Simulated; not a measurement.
# Cl_O in SiO₂: formation energy and charge states

Cl on an O site (Cl_O) in SiO₂ (P3₂21), in a supercell of 72 atoms. The total energies were computed with PBEsol. Formation energies are given with chemical potentials of the pure elements. For O that is the O-rich limit. Other conditions shift all charge states alike, by an amount that depends on the compounds of Cl too. The solid line is the lowest formation energy, dotted lines continue each charge state, and the slope is the charge.

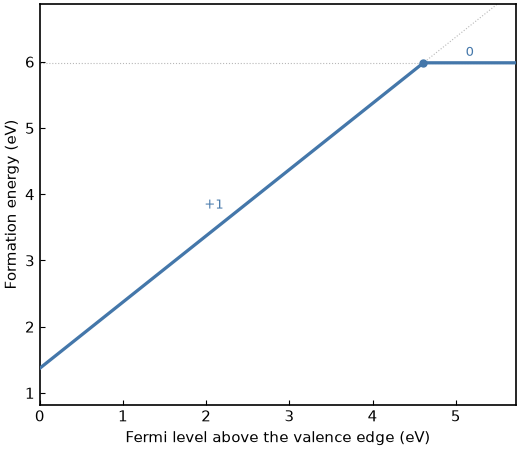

**Which charge state is the lowest with the Fermi level 1.1 eV above the valence edge, and what does the defect cost there?** +1, at 2.47 eV.

**Where is the level ε(+1/0)?** 4.61 eV above the valence edge, which is 1.11 eV below the conduction edge.

**Does it act as a donor or an acceptor when the Fermi level is in the middle of the gap?** As a donor: it is positively charged.

Charge states from +1 to 0 were run. The corrections for finite cell size reach 0.54 eV. PBEsol gives a gap of 5.72 eV, probably less than the measured one, and it can misplace deep levels by an eV or more. Cl is taken from the pure element. If one of its compounds is more stable under these conditions, the defect costs more, by the same amount in every charge state.

Wall times in the study that this comes from, which may hold more runs than are used here, all on 8 threads of Arm Neoverse V2, shared host:

| run | level | formula | atoms | charge | k-mesh | cutoff | runs | wall time |
| --- | --- | --- | --- | --- | --- | --- | --- | --- |
| cell relaxation | PBEsol | SiO2 | 9 | 0 | 7×7×5 | 420 eV | 1 | 8.7 s |
| DFPT phonons | PBEsol | SiO2 | 9 | 0 | 6×6×5 | 420 eV | 1 | 56 s |
| SCF | PBEsol | SiO2 | 9 | 0 | 7×7×5 | 420 eV | 1 | 1.4 s |
| SCF | PBEsol | SiO2 | 72 | 0 | 1×1×1 | 420 eV | 1 | 5 s |
| relaxation of atoms | PBEsol | SiO2 | 72 | 0 | 1×1×1 | 420 eV | 2 | 7.7 to 26 s each |
| relaxation of atoms | PBEsol, spin-polarised | Si24ClO47 | 72 | 0 | 1×1×1 | 420 eV | 1 | 3.7 min |
| relaxation of atoms | PBEsol | Si24ClO47 | 72 | +1 | 1×1×1 | 420 eV | 1 | 50 s |
| relaxation of atoms | PBEsol | SiO2 | 18 | 0 | 2×2×1 | 420 eV | 1 | 2.6 s |
| SCF and bands | PBEsol | SiO2 | 9 | 0 | 7×7×5 | 420 eV | 2 | 7.9 s each |
| SCF and fields at the nuclei, from a saved state | PBEsol, spin-polarised | Si24ClO47 | 72 | 0 | 2×2×2 | 420 eV | 1 | 96 s |
| SCF, from a saved state | PBEsol | Si24ClO47 | 72 | +1 | 2×2×2 | 420 eV | 1 | 41 s |
| SCF, from a saved state | PBEsol, spin-polarised | Si24ClO47 | 72 | 0 | 2×2×2 | 420 eV | 1 | 98 s |
| SCF | PBEsol | SiO2 | 18 | 0 | 4×4×2 | 420 eV | 1 | 4.3 s |
| place-levels (post-processing) | PBEsol | Si24ClO47 | 72 | 0 | – | – | 1 | 0.19 s |

Each time is that of one step. Some steps read the files of earlier runs, which need not all be listed here.
